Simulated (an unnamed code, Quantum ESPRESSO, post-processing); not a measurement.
# Na(100), 7 layers: vacuum level and surface dipole, part 2 of 2

Wanted: work functions and the surface dipole of Na(100), 7 layers at several levels.

Quantum ESPRESSO 7.5; plane-wave DFT, PBE, GBRV ultrasoft pseudopotentials; cross-check by the unnamed code with PAW datasets.

So far. Step 14 (Electrostatic potential): The upper face goes from 2.652 eV (PBE, GBRV) to 2.572 eV, a change of -0.080 eV.

### Step 15. The same in the unnamed code

As a check, the same structure is run in the unnamed code.

Level of this step: plane-wave DFT, PBE, unnamed-code PAW (unnamed code).

input.yaml

```yaml
crystal:
  lattice:
    - [4.23, 0.0, 0.0]
    - [0.0, 4.23, 0.0]
    - [0.0, 0.0, 28.69]
  atoms:
    - { symbol: Na, position: [0.0, 0.0, 0.2788428053] }
    - { symbol: Na, position: [0.5, 0.5, 0.3525618702] }
    - { symbol: Na, position: [0.0, 0.0, 0.4262809351] }
    - { symbol: Na, position: [0.5, 0.5, 0.5] }
    - { symbol: Na, position: [0.0, 0.0, 0.5737190649] }
    - { symbol: Na, position: [0.5, 0.5, 0.6474381298] }
    - { symbol: Na, position: [0.0, 0.0, 0.7211571947] }
kpoints:
  mp_grid: { grid: [6, 6, 1] }
hamiltonian:
  xc: pbe
scf:
  occupations: { method: fermi_dirac, width: 0.1 }
  convergence: { dr2_threshold: 1.0e-08 }
efield:
  axis: 3
  dipole_correction: true
  ramp_position: 0.97
  ramp_width: 0.04
output:
  write_potential: true
  write_density: true
  volumetric_format: npy
```

Launch:

```sh
dft run input.yaml --threads 4 --pin off --max-ram 8192MiB --backend cpu --events-out ev --progress --plain --runs-dir out
```

Run time: 4.2 s. Hardware: 4 threads of Arm Neoverse V2, shared host; peak memory 0.79 GiB.

Numbers from this step:

| Item | Value |
| --- | --- |
| free energy | -10404.4743 eV |
| energy at zero smearing | -10404.4052 eV |
| smearing term TS | 0.1381 eV |
| Fermi energy | -0.4020 eV |
| symmetry operations | 8 |
| work function of the upper face | 2.688 eV |
| work function of the lower face | 2.688 eV |
| dipole along the normal | 2.60e-5 e·Å |

The potential energy (planar mean) oscillates, so the rows of the table below give means over windows of 2.09 Å about each position, cut where the curve ends. Its maxima inside the range that stand out by 2 % of the span (Å: eV): 9.1: 0.863, 11.2: 0.879, 13.3: 0.871, 15.4: 0.871, 17.5: 0.879, 19.6: 0.863. Its minima: 8.1: -3.49, 10.2: -3.37, 12.3: -3.36, 14.3: -3.45, 16.4: -3.36, 18.5: -3.37, 20.6: -3.49.

Electrostatic potential energy of an electron, with the sawtooth; zero at the Fermi level. Potential energy against z; means over each step:

```
z (Å)  planar mean (eV)  running mean (eV)
 1.04              2.69               2.69
 3.13              2.69               2.68
 5.22              2.57               2.50
 7.31            -0.279              0.124
 9.40            -0.846             -0.867
11.49            -0.811             -0.825
13.58            -0.842             -0.853
15.67            -0.817             -0.838
17.77            -0.814             -0.830
19.85            -0.877             -0.876
21.95              1.20              0.975
24.03              2.64               2.61
26.12              2.69               2.69
28.21              2.69               2.69
```

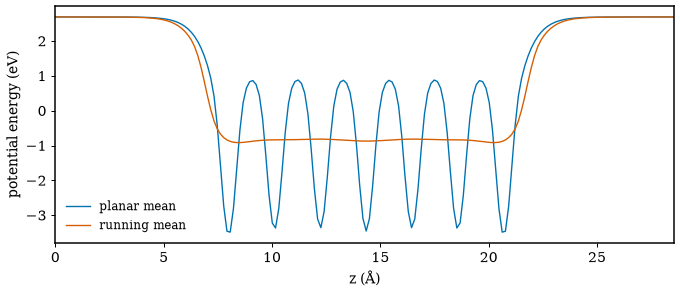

Potential energy against z.

The valence density oscillates, so the rows of the table below give means over windows of 2.09 Å about each position, cut where the curve ends. Its maxima inside the range that stand out by 2 % of the span (Å: e/Å³): 8.1: 0.633, 10.2: 0.645, 12.3: 0.652, 14.3: 0.653, 16.4: 0.652, 18.5: 0.645, 20.6: 0.633. Its minima: 9.1: 0.0357, 11.2: 0.0339, 13.3: 0.0340, 15.4: 0.0340, 17.5: 0.0339, 19.6: 0.0357.

Mean over planes. Valence density against z; means over each step:

```
z (Å)  valence density (e/Å³)
 3.13                  5.5e-5
 5.22                 0.00181
 7.31                   0.206
 9.40                   0.237
11.49                   0.236
13.58                   0.236
15.67                   0.236
17.77                   0.235
19.85                   0.234
21.95                  0.0612
24.03                  7.4e-4
26.12                  2.0e-5
```

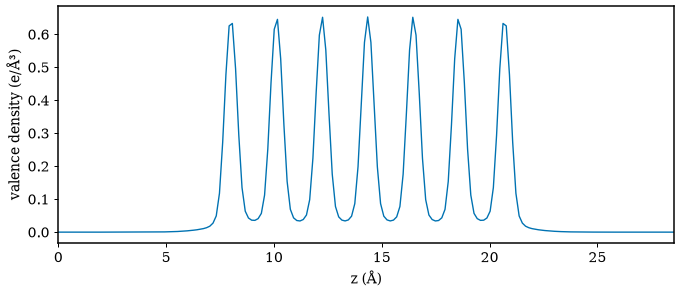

Valence density, plotted against z.

The unnamed code gives 2.688 eV against 2.652 eV.

### Step 16. All levels side by side

All levels:

```
                                level  upper face (eV)  lower face (eV)  dipole (e Å)  CPU time (s)
                QE PBE GBRV, periodic            2.652            2.652             -             -
                 QE PBE GBRV, ESM bc1            2.652            2.652             -             -
QE vdW-DF-cx GBRV ultrasoft, periodic            2.709             2.71             -             -
 QE Wu-Cohen GBRV ultrasoft, periodic             2.64             2.64             -             -
   QE revPBE GBRV ultrasoft, periodic            2.572            2.573             -             -
            unnamed PBE PAW, sawtooth            2.688            2.688       2.60e-5         15.87
```

The times are CPU seconds on a shared host.

### Step 17. Ground state, with nosym = True

A sensitivity test on the input.

Level of this step: plane-wave DFT, PBE, GBRV ultrasoft pseudopotentials (Quantum ESPRESSO 7.5).

scf.w0.in

```
&control
  prefix = 'scf.w0'
  outdir = './out'
  pseudo_dir = './pseudo'
  calculation = 'scf'
  tprnfor = .true.
/
&system
  ibrav = 0
  nat = 7
  ntyp = 1
  ecutwfc = 40
  ecutrho = 200
  occupations = 'smearing'
  smearing = 'mv'
  degauss = 0.02
  nosym = .true.
/
&electrons
  conv_thr = 1e-07
  mixing_beta = 0.4
  electron_maxstep = 120
  mixing_mode = 'local-TF'
/
ATOMIC_SPECIES
  Na  22.9898  na_pbe_v1.5.uspp.F.UPF
CELL_PARAMETERS angstrom
  4.23000000000000 0.00000000000000 0.00000000000000
  0.00000000000000 4.23000000000000 0.00000000000000
  0.00000000000000 0.00000000000000 28.69000000000000
ATOMIC_POSITIONS crystal
  Na  0.000000000000 0.000000000000 0.278842805299
  Na  0.500000000000 0.500000000000 0.352561870200
  Na  0.000000000000 0.000000000000 0.426280935100
  Na  0.500000000000 0.500000000000 0.500000000000
  Na  0.000000000000 0.000000000000 0.573719064900
  Na  0.500000000000 0.500000000000 0.647438129800
  Na  0.000000000000 0.000000000000 0.721157194701
K_POINTS automatic
  6 6 1 0 0 0
```

Launch:

```sh
OMP_NUM_THREADS=1 mpirun -n 4 pw.x -nk 2 -in scf.w0.in > scf.w0.out
```

Beside the run it was changed from:

```
        quantity   this run  unchanged run  difference
free energy (eV)  -9080.189      -9080.189     -1.4e-7
  SCF iterations         14             13
```

The free energy moves by -1.9e-05 meV an atom.

### Step 18. Potential by pp.x

The same post-processing, on the changed run.

scf.w0.pot.in

```
&inputpp
  prefix = 'scf.w0'
  outdir = './out'
  filplot = 'scf.w0.pot.dat'
  plot_num = 11
/
```

Launch:

```sh
OMP_NUM_THREADS=1 mpirun -n 4 pp.x -in scf.w0.pot.in > scf.w0.pot.out
```

Beside the run it was changed from:

```
                                                                  quantity  this run  unchanged run  difference
                                      work function of the upper face (eV)     2.652          2.652     -2.7e-4
                                      work function of the lower face (eV)     2.652          2.653     -2.7e-4
   upper vacuum line continued to the top atoms, over the Fermi level (eV)     2.642          2.642     -1.7e-4
lower vacuum line continued to the bottom atoms, over the Fermi level (eV)     2.646          2.646     -1.8e-4
```

Levels move by up to 1 meV, which is small.

### Step 19. SCF with pw.x, with no smearing, no degauss and occupations = fixed

One more run, with a changed input.

scf.bad.in

```
&control
  prefix = 'scf.bad'
  outdir = './out'
  pseudo_dir = './pseudo'
  calculation = 'scf'
  tprnfor = .true.
/
&system
  ibrav = 0
  nat = 7
  ntyp = 1
  ecutwfc = 40
  ecutrho = 200
  occupations = 'fixed'
/
&electrons
  conv_thr = 1e-07
  mixing_beta = 0.4
  electron_maxstep = 50
  mixing_mode = 'local-TF'
/
ATOMIC_SPECIES
  Na  22.9898  na_pbe_v1.5.uspp.F.UPF
CELL_PARAMETERS angstrom
  4.23000000000000 0.00000000000000 0.00000000000000
  0.00000000000000 4.23000000000000 0.00000000000000
  0.00000000000000 0.00000000000000 28.69000000000000
ATOMIC_POSITIONS crystal
  Na  0.000000000000 0.000000000000 0.278842805299
  Na  0.500000000000 0.500000000000 0.352561870200
  Na  0.000000000000 0.000000000000 0.426280935100
  Na  0.500000000000 0.500000000000 0.500000000000
  Na  0.000000000000 0.000000000000 0.573719064900
  Na  0.500000000000 0.500000000000 0.647438129800
  Na  0.000000000000 0.000000000000 0.721157194701
K_POINTS automatic
  6 6 1 0 0 0
```

Launch:

```sh
OMP_NUM_THREADS=1 mpirun -n 4 pw.x -nk 2 -in scf.bad.in > scf.bad.out
```

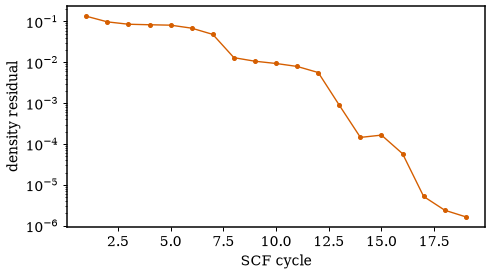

Residual by cycle in this run.

The program stopped the run after its cycles had begun.

After 19 cycles the residual stands at 1.7e-6, still falling.

The fault put into the input: fixed occupations for a metal (system.occupations = "fixed", system.smearing left out and system.degauss left out).

The message: “electrons (1): charge is wrong: smearing is needed”. Fixed occupations need an even electron count and a gap; a metal needs smearing.

### Step 20. Worked from the printed numbers

In the first self-consistent run, on its own zero, the Fermi level is -0.453 eV and the upper vacuum level 2.199 eV: φ = 2.199 − (-0.453) = 2.652 eV.

### Step 21. Results

```yaml
work_function_of_the_upper_face_pbe_gbrv: 2.65 eV
work_function_of_the_lower_face_pbe_gbrv: 2.65 eV
upper_face_by_esm: 2.65 eV
upper_face_by_dft: 2.69 eV
```

In words: At the first level (PBE, GBRV ultrasoft) the work function comes to 2.65 eV on both faces. ESM differs from the periodic treatment by -0 meV on the upper face and -1 meV on the lower. Over the levels tried the upper face spans 2.57 eV (QE revPBE GBRV ultrasoft, periodic) to 2.71 eV (QE vdW-DF-cx GBRV ultrasoft, periodic). Quantum ESPRESSO and the unnamed code give 2.65 and 2.69 eV for the upper face, which agree. The unnamed code ran with Fermi-Dirac smearing of 0.1 eV against cold smearing of 0.02 Ry, which alone can move a level by some tens of meV. With 6×6 points and so few layers the values hold to some 0.05 to 0.1 eV. The slab is cut at a tabulated measured bulk lattice constant, given to two decimals, at low temperature.

Calculation against experiment:

| quantity | measured | QE PBE GBRV | QE PBE GBRV, ESM bc1 | QE vdW-DF-cx GBRV | QE Wu-Cohen GBRV | QE revPBE GBRV | unnamed-code PBE PAW |
| --- | --- | --- | --- | --- | --- | --- | --- |
| work function, loosely compared (polycrystalline sample, no single face) (eV) | 2.75 | 2.65 (-0.10 eV) | 2.65 (-0.10 eV) | 2.71 (-0.04 eV) | 2.64 (-0.11 eV) | 2.57 (-0.18 eV) | 2.69 (-0.06 eV) |

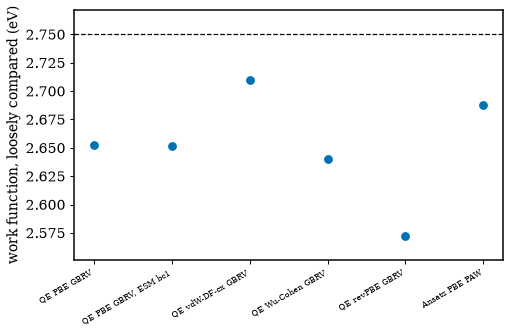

The work function, loosely compared by level; the dashed line is the measured value.

Measured values from arxiv:1902.07811 (2019).

Verdict: For the work function, set beside that of the polycrystal,, of the levels listed nearest comes QE vdW-DF-cx GBRV (-0.04 eV) and farthest QE revPBE GBRV (-0.18 eV). A polycrystal averages over faces, so this is a loose comparison.

[Logs are printed without paths, hosts, clocks, repeated set-up lines and the standing remarks that a program may print on its own settings, such as how far it seeks lower states.]

[Hosts, paths, dates, database ids (printed as entryN), source tags and the programs' standing remarks are cut or masked in the printed files.]

[Maps of the electrostatic potential energy from the unnamed code leave out the sawtooth potential of an applied field or a dipole correction, so their vacuum need not be flat; planar profiles and work functions include it.]
